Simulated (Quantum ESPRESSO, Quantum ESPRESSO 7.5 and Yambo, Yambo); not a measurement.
# Quasiparticle gap of SnTe (puckered monolayer (GeS type)) in Yambo

Wanted: ground state, empty states, screening and self-energy for SnTe (puckered monolayer (GeS type)).

Program: Quantum ESPRESSO 7.5 and Yambo 5.3.0. Level of theory: PBE and many-body steps on it, plane waves. Results are calculated unless marked as measured.

**What was measured.**

- Gap 1.67 eV: quasiparticle gap from dI/dV band edges; scanning tunneling spectroscopy; 1.8 K; monolayer (MBE-grown SnTe perimeter of SnTe/PbTe lateral heterostructure) on graphene on 6H-SiC(0001) (“Vortex‐Oriented Ferroelectric Domains in SnTe/PbTe Monolayer Lateral Heterostructures”, 2021, pmc:11469125).

This is a report of a sequence of runs, with most program output left out.

**1. Set-up**

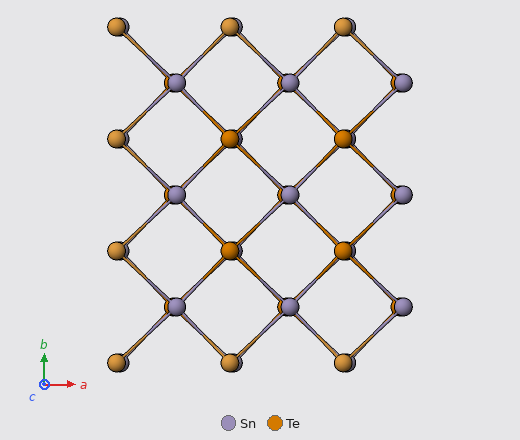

The cell as given, from above (tin purple, tellurium orange). 2×2×1 cells are drawn. Some periodic images of atoms are drawn too.

The cell holds 4 atoms: 2 Sn and 2 Te. Cell: a = 4.597 Å, b = 4.541 Å, c = 15.000 Å, α = 90.0°, β = 90.0°, γ = 90.0°. Vacuum lies along c.

As a file:

```cif
data_structure
_symmetry_space_group_name_H-M 'P 1'
_symmetry_Int_Tables_number 1
_cell_length_a 4.5966
_cell_length_b 4.5413
_cell_length_c 15.0000
_cell_angle_alpha 90.000
_cell_angle_beta 90.000
_cell_angle_gamma 90.000
_cell_volume 313.12
loop_
_atom_site_label
_atom_site_type_symbol
_atom_site_fract_x
_atom_site_fract_y
_atom_site_fract_z
_atom_site_occupancy
Sn1 Sn 0.06531 0.00000 0.58895 1
Te2 Te 0.53469 0.50000 0.60654 1
Sn3 Sn 0.56531 0.50000 0.41105 1
Te4 Te 0.03469 0.00000 0.39347 1
```

The structure was relaxed with PBE. The runs that relaxed it are not among those shown. Spin-orbit coupling is left out unless a step names it.

**2. Ground state**

This step: Quantum ESPRESSO 7.5; DFT, PBE, plane waves, norm-conserving pseudopotentials.

The ground-state density comes first.

Contents of pw.in:

```
&control
  calculation = 'scf'
  prefix = 'x'
  outdir = 'o'
  pseudo_dir = 'pseudo'
/
&system
  ibrav = 0
  nat = 4
  ntyp = 2
  ecutwfc = 88.0
  nbnd = 52
  force_symmorphic = .true.
/
&electrons
  conv_thr = 1e-10
  electron_maxstep = 80
  mixing_beta = 0.5
/
ATOMIC_SPECIES
  Sn 118.71 Sn.upf
  Te 127.6 Te.upf
CELL_PARAMETERS angstrom
  4.5966111430 0.0000000000 0.0000000000
  0.0000000000 4.5413100740 0.0000000000
  0.0000000000 0.0000000000 15.0000000000
ATOMIC_POSITIONS crystal
  Sn 0.0653112354 0.0000000000 0.5889524436
  Te 0.5346887647 0.5000000000 0.6065371855
  Sn 0.5653112354 0.5000000000 0.4110513227
  Te 0.0346887646 0.0000000000 0.3934665808
K_POINTS automatic
  8 8 1 0 0 0
```

Command:

```sh
> OMP_NUM_THREADS=1 mpirun -n 4 pw.x -nk 4 -in pw.in > pw.out
```

Wall time 3.3 min (4 MPI ranks of Arm Neoverse V2, shared host); peak memory 1.9 GiB; 13 min of CPU time.

Numbers from this step:

| Property | Result |
| --- | --- |
| total energy | -27324.8194 eV |
| gap | 0.8850 eV |
| k of the valence top | 0.375, 0, 0 |
| k of the conduction bottom | 0, 0.375, 0 |
| least direct gap | 0.9122 eV |

The gap is indirect, with the least direct gap 0.03 eV higher.

**3. Bands along the symmetry lines**

Levels along a band path, at the cheap level, show where the edges lie and whether the meshes to come will hold them.

Contents of pw.in:

```
&control
  calculation = 'bands'
  prefix = 'x'
  outdir = 'o'
  pseudo_dir = 'pseudo'
/
&system
  ibrav = 0
  nat = 4
  ntyp = 2
  ecutwfc = 88.0
  nbnd = 52
  force_symmorphic = .true.
/
&electrons
  conv_thr = 1e-9
  electron_maxstep = 80
  diago_full_acc = .true.
  diago_thr_init = 5e-6
/
ATOMIC_SPECIES
  Sn 118.71 Sn.upf
  Te 127.6 Te.upf
CELL_PARAMETERS angstrom
  4.5966111430 0.0000000000 0.0000000000
  0.0000000000 4.5413100740 0.0000000000
  0.0000000000 0.0000000000 15.0000000000
ATOMIC_POSITIONS crystal
  Sn 0.0653112354 0.0000000000 0.5889524436
  Te 0.5346887647 0.5000000000 0.6065371855
  Sn 0.5653112354 0.5000000000 0.4110513227
  Te 0.0346887646 0.0000000000 0.3934665808
K_POINTS crystal
  33
  0.00000000 0.00000000 0.00000000 1
  0.06250000 0.00000000 0.00000000 1
  0.12500000 0.00000000 0.00000000 1
  0.18750000 0.00000000 0.00000000 1
  0.25000000 0.00000000 0.00000000 1
  0.31250000 0.00000000 0.00000000 1
  0.37500000 0.00000000 0.00000000 1
  0.43750000 0.00000000 0.00000000 1
  0.50000000 0.00000000 0.00000000 1
  0.50000000 0.06250000 0.00000000 1
  0.50000000 0.12500000 0.00000000 1
  0.50000000 0.18750000 0.00000000 1
  0.50000000 0.25000000 0.00000000 1
  0.50000000 0.31250000 0.00000000 1
  0.50000000 0.37500000 0.00000000 1
  0.50000000 0.43750000 0.00000000 1
  0.50000000 0.50000000 0.00000000 1
  0.43750000 0.50000000 0.00000000 1
  0.37500000 0.50000000 0.00000000 1
  0.31250000 0.50000000 0.00000000 1
  0.25000000 0.50000000 0.00000000 1
  0.18750000 0.50000000 0.00000000 1
  0.12500000 0.50000000 0.00000000 1
  0.06250000 0.50000000 0.00000000 1
  0.00000000 0.50000000 0.00000000 1
  0.00000000 0.43750000 0.00000000 1
  0.00000000 0.37500000 0.00000000 1
  0.00000000 0.31250000 0.00000000 1
  0.00000000 0.25000000 0.00000000 1
  0.00000000 0.18750000 0.00000000 1
  0.00000000 0.12500000 0.00000000 1
  0.00000000 0.06250000 0.00000000 1
  0.00000000 0.00000000 0.00000000 1
```

Elapsed: 49 s, on 4 MPI ranks; peak memory 1.2 GiB; 3.3 min of CPU time.

This step gave:

| Property | Result |
| --- | --- |
| gap | 0.7963 eV |
| k of the valence top | 0.375, 0, 0 |
| k of the conduction bottom | 0, 0.4375, 0 |
| least direct gap | 0.8383 eV |

The gap is 0.796 eV, −0.089 eV from the run before at this level.

Electronic bands along the path, in eV, zero at the top of the highest filled band:

```csv
point,band 43,band 44,band 45,band 46,band 47,band 48,band 49,band 50
Γ,-2.89,-1.83,-1.79,-1.06,1.43,2.85,3.49,3.50
X,-1.45,-1.45,-0.36,-0.36,1.15,1.15,1.20,1.20
S,-3.33,-3.33,-1.87,-1.87,2.65,2.65,3.50,3.50
Y,-1.49,-1.49,-0.44,-0.44,1.09,1.09,1.15,1.15
Γ,-2.89,-1.83,-1.79,-1.06,1.43,2.85,3.49,3.50
```

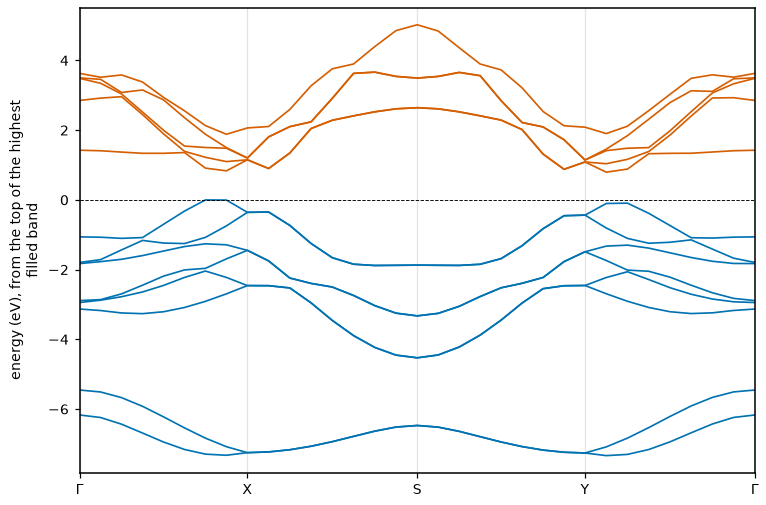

Electronic bands along the path; lines of filled and empty bands in two colours.

**4. Empty states on the mesh, 4×4×1 mesh, 134 bands**

The sums over transitions need many empty states on a uniform mesh; this step solves for them.

Contents of pw.in:

```
&control
  calculation = 'nscf'
  prefix = 'x'
  outdir = 'o'
  pseudo_dir = 'pseudo'
/
&system
  ibrav = 0
  nat = 4
  ntyp = 2
  ecutwfc = 88.0
  nbnd = 134
  force_symmorphic = .true.
/
&electrons
  conv_thr = 1e-9
  electron_maxstep = 80
  diago_full_acc = .true.
  diago_thr_init = 5e-6
/
ATOMIC_SPECIES
  Sn 118.71 Sn.upf
  Te 127.6 Te.upf
CELL_PARAMETERS angstrom
  4.5966111430 0.0000000000 0.0000000000
  0.0000000000 4.5413100740 0.0000000000
  0.0000000000 0.0000000000 15.0000000000
ATOMIC_POSITIONS crystal
  Sn 0.0653112354 0.0000000000 0.5889524436
  Te 0.5346887647 0.5000000000 0.6065371855
  Sn 0.5653112354 0.5000000000 0.4110513227
  Te 0.0346887646 0.0000000000 0.3934665808
K_POINTS automatic
  4 4 1 0 0 0
```

Wall time 2 min (4 MPI ranks); peak memory 1.9 GiB.

This step gave:

```
gap                                                           : 1.445 eV
k of the valence top                                          : -0.5, 0, 0
k of the conduction bottom                                    : 0, -0.5, 0
least direct gap                                              : 1.508 eV
k points computed                                             : 9
lowest point of the top converged band, above the valence top : 23.75 eV
```

On this mesh the gap is 1.445 eV. The earlier step found 0.885 eV, so this mesh misses an edge.

**5. Conversion and set-up**

This step: Yambo 5.3.0; conversion and set-up on PBE, plane waves, norm-conserving pseudopotentials.

The states are converted to the many-body program's format and the q mesh is built.

Command:

```sh
> (cd o/x.save; p2y > p2y.log; mv SAVE ../..); yambo > setup.log
```

**6. Screening and self-energy, 4×4×1 mesh, 134 bands, screening to 88.4 eV**

G0W0 replaces the xc potential by the self-energy, built once from these orbitals. Only a window of levels is corrected, while the sums run over the empty bands that the input names.

This step: G0W0 on PBE, plane waves, norm-conserving pseudopotentials.

Contents of gw1.in:

```
HF_and_locXC
gw0
dyson
ppa
em1d
rim_cut
rim_w
RandQpts= 3000000
RandGvec= 100 RL
CUTGeo= "slab z"
RandGvecW= 9 RL
EXXRLvcs= 88 Ry
VXCRLvcs= 352 Ry
Chimod= "HARTREE"
% BndsRnXp
 1 | 134 |
%
NGsBlkXp= 6.5 Ry
% LongDrXp
 1 | 1 | 0 |
%
% GbndRnge
 1 | 134 |
%
DysSolver= "n"
ExtendOut
PPAPntXp= 27.21138 eV
% QPkrange
 7 | 7 | 45 | 48 |
 3 | 3 | 45 | 48 |
 1 | 1 | 45 | 48 |
%
```

Command:

```sh
> OMP_NUM_THREADS=2 mpirun -n 2 yambo -F gw1.in -J gw1 -C gw1 > gw1.log
```

This step gave:

| Property | Result |
| --- | --- |
| G0W0 gap on the points computed | 1.908 eV |
| starting gap on the mesh | 1.445 eV |
| k of the valence top | -0.5, 0, 0 |
| k of the conduction bottom | 0, -0.5, 0 |
| least direct G0W0 gap on the computed points | 2.004 eV |
| Z at the valence top | 0.6839 |
| Z at the conduction bottom | 0.6786 |

The gap on the mesh goes from 1.44 eV to 1.91 eV, a correction of +0.46 eV. The start differs from the 0.88 eV found before because the two sample other k points.

Limits: finite bands, cutoff and mesh; no spin-orbit coupling. v1 is the top filled band, c1 the lowest empty one. Levels before and after the correction, in eV, zero at the valence-band top of each column:

```csv
,conduction bottom,valence top
Kohn-Sham,1.45,0.00
G0W0,1.91,0.00
```

```csv
,level,energy (eV)
Kohn-Sham,(0 -0.5 0) v2-v1,-0.080
Kohn-Sham,(0 -0.5 0) c1-c2,1.445
Kohn-Sham,(-0.5 0 0) v2-v1,0.000
Kohn-Sham,(-0.5 0 0) c1-c2,1.508
G0W0,(0 -0.5 0) v2-v1,-0.104
G0W0,(0 -0.5 0) c1-c2,1.908
G0W0,(-0.5 0 0) v2-v1,0.000
G0W0,(-0.5 0 0) c1-c2,2.004
```

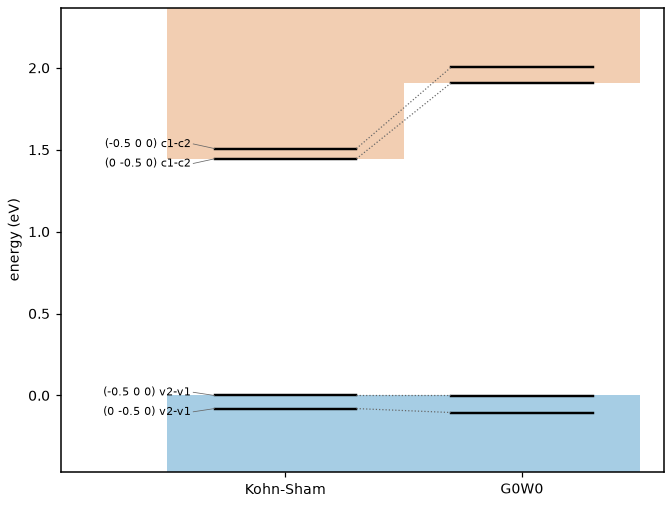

Levels before and after the correction. Shaded: valence and conduction bands.

**7. Where the time went**

Times are wall times on the hardware named with each run, good to a factor of about two.

```csv
step,time,memory (GiB)
ground state,3.3 min,1.9
bands along the symmetry lines,49 s,1.2
empty states on the mesh,2 min,1.9
```

**8. Outcome**

```yaml
pbe_gap: 0.80 eV, indirect (only 42 meV under the direct gap)
g0w0_gap_on_the_mesh: 1.91 eV
g0w0_gap_over_the_zone_rigid_shift: 1.26 eV
gw_settings: 4×4×1 mesh, 134 bands, screening to 88.4 eV, Godby-Needs plasmon pole
known_limits: not at the basis limit; no spin-orbit coupling
```

G0W0 moves the gap on the mesh from 1.44 eV to 1.91 eV (+0.46 eV), with Z of 0.68 and 0.68 at the edges. The mesh misses the band edges by 0.65 eV in all; a rigid shift gives 1.26 eV for the zone. Only 3 of the mesh's irreducible points were corrected, so a valley elsewhere could overtake. The dearest step here is «screening and self-energy». Against experiment, by G0W0@PBE: the gap of 1.26 eV lies −0.41 eV from the measured 1.67 eV (electronic, 1.8 K, on graphene on 6H-SiC(0001), 2021). The computed sheet is free-standing; a substrate or cover screens it further and lowers both gap and binding, while the exciton line moves little. The calculation has static nuclei and no excitons; a measured gap holds zero-point and thermal motion, which mostly lowers it. With atoms this heavy the missing spin-orbit coupling can matter too. Bands and cutoff are finite, so the gap is not at the basis limit. The miss can reach some tenths of an eV and take either sign; the mesh is an error of its own. In the G0W0 run levels were corrected at 3 k points alone, so a gap called «on the mesh» is the least over those, and an edge elsewhere would be missed. A denser mesh or path gives a starting gap of 0.80 eV: the GW mesh misses a band edge, so its gaps are not the fundamental one.

[Paths, hosts, dates, memory and timing lines, banners, echoed tables and standing remarks are left out of the program output.]

[Logs are printed without paths, hosts, clocks, repeated set-up lines and the standing remarks that a program may print on its own settings, such as how far it seeks lower states.]

[Runs of the session that timed out or met a known fault of the program may be left out.]

[Hosts, paths, dates, database ids (printed as entryN), source tags and the programs' standing remarks are cut or masked in the printed files.]
